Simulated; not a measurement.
Run report: Mo$_{16}$H, single-point calculation (part 3 of 3)

The same run, continued: Mo$_{16}$H (slab, 17 atoms in the cell); DFT PBE, scalar-relativistic, plane waves, PAW, PAW set soft_1, spin-polarised; cutoff 420 eV, 4×4×1 k-mesh, Gaussian smearing of 0.1 eV, collinear spins. The structure derives from an entry of the Crystallography Open Database.

Geometry of the input (Å; fractional positions):
```
6.3209  0.0000  0.0000
0.0000  6.3209  0.0000
0.0000  0.0000  21.5884
Mo 0.2500  0.2500  0.1853
Mo 0.2500  0.7500  0.1853
Mo 0.7500  0.2500  0.1853
Mo 0.7500  0.7500  0.1853
Mo 0.0000  0.0000  0.2585
Mo 0.0000  0.5000  0.2585
Mo 0.5000  0.0000  0.2585
Mo 0.5000  0.5000  0.2585
Mo 0.2500  0.2500  0.3340
Mo 0.2500  0.7500  0.3340
Mo 0.7500  0.2500  0.3340
Mo 0.7500  0.7500  0.3340
Mo 0.0000  0.0000  0.3978
Mo 0.0000  0.5000  0.3978
Mo 0.5000  0.0000  0.3978
Mo 0.5000  0.5000  0.3978
H  0.0000  0.0000  0.5650
```

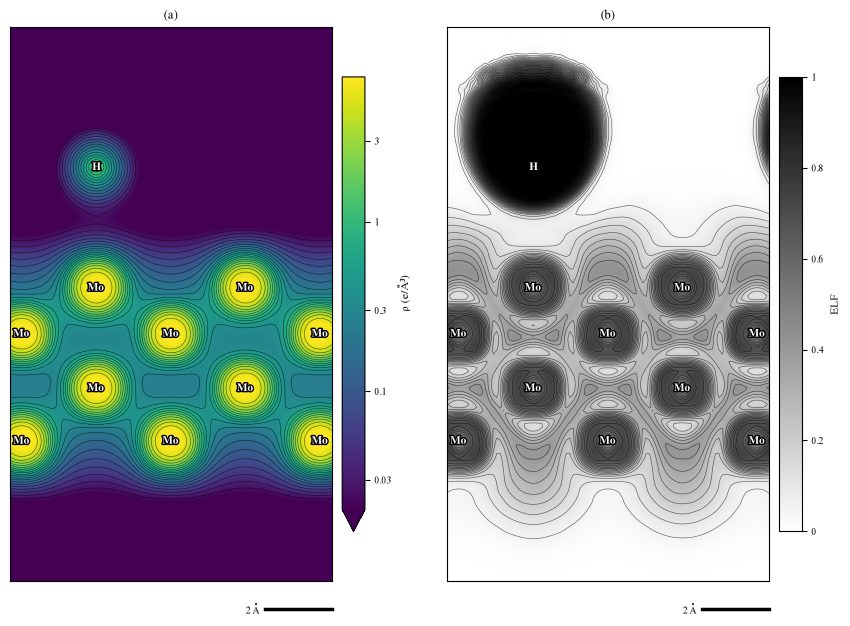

(a) valence charge density (pseudo); (b) electron localisation function on the (110) plane of the calculation cell, a cut from vacuum to vacuum. The section cuts through Mo and H sites. Mo–Mo (2.63 Å): ρ at the midpoint is about 0.47 e/Å³; the ELF is about 0.35 at the midpoint (no shared electron pair). Mo–Mo (2.74 Å): the density is about 0.4 e/Å³ at the midpoint; the ELF is about 0.35 at the midpoint (no localised pair between them). The density dies away to nearly zero in the vacuum. The strong features right at Mo lie inside the PAW spheres (semicore, d or f shells) and say nothing about bonding. The fields are those of the smooth PAW valence density.

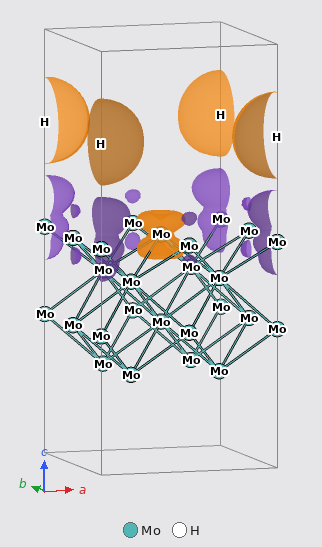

Isosurfaces of the spin density (up minus down) at +0.006 (orange) and −0.006 e/Å³ (purple), seen slightly off an axis. Sticks mark near contacts. The largest spin moments sit on H: +0.8 μB in one cell of 17 atoms. The cell of the calculation (17 atoms) carries 0.8 μB net.

Run time: the PBE single point behind this (17 atoms in its input) needed 1.7 min (wall time) on 8 threads of Arm Neoverse N1, with a peak memory of 3.9 GiB. Launch command: `dft run input.yaml --threads 8 --pin off --max-ram 22528MiB --backend cpu --events-out ev --progress --plain --runs-dir out`. The host was shared, and the program was a development build.
